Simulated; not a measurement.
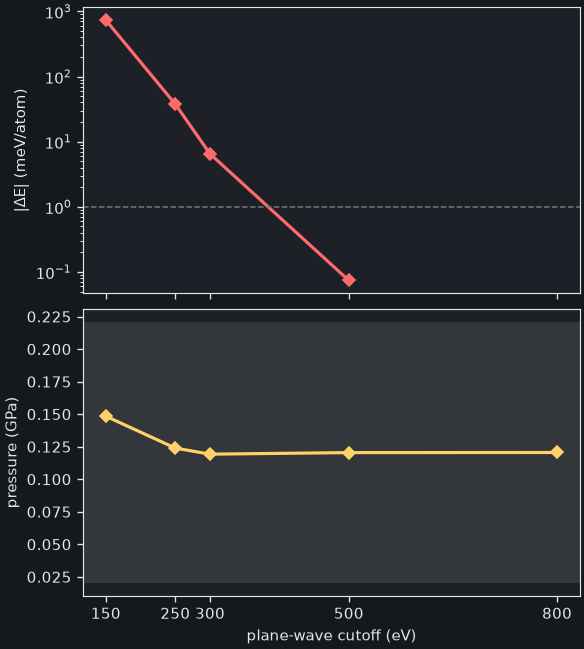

Scan of the plane-wave cutoff (density cutoff scaled with it).
Cs (Im-3m, 1 atom in the cell); DFT, PBE, PAW with the program's default frozen-core files, scalar-relativistic; 9×9×9 k-mesh, Fermi–Dirac smearing of 0.05 eV.
ΔE is the free energy less its value at the largest setting, 800 eV.
Dashed lines or grey bands mark the tolerance: 1 meV/atom and 0.1 GPa.
The pressure holds the program's Pulay correction for the finite basis; without it, low cutoffs would be much further off.

**From which setting is the free energy converged to 1 meV/atom?**

The free energy is within 1 meV/atom of the largest setting's value from 500 eV on. It is off by 730 meV/atom at 150 eV, 38 meV/atom at 250 eV and 6.5 meV/atom at 300 eV (always above it). The smaller bases give higher energies, which fall towards the limit as the basis grows.

**How does the pressure behave (tolerance 0.1 GPa)?**

The pressure is within 0.1 GPa of the largest setting's value at every setting shown, 150 eV included. The largest deviation is 0.03 GPa.

Time and hardware: 5 timed runs behind this took 3 to 9.3 s of wall time each (median 4.1 s), on one thread (processor not recorded). The program was a development build.
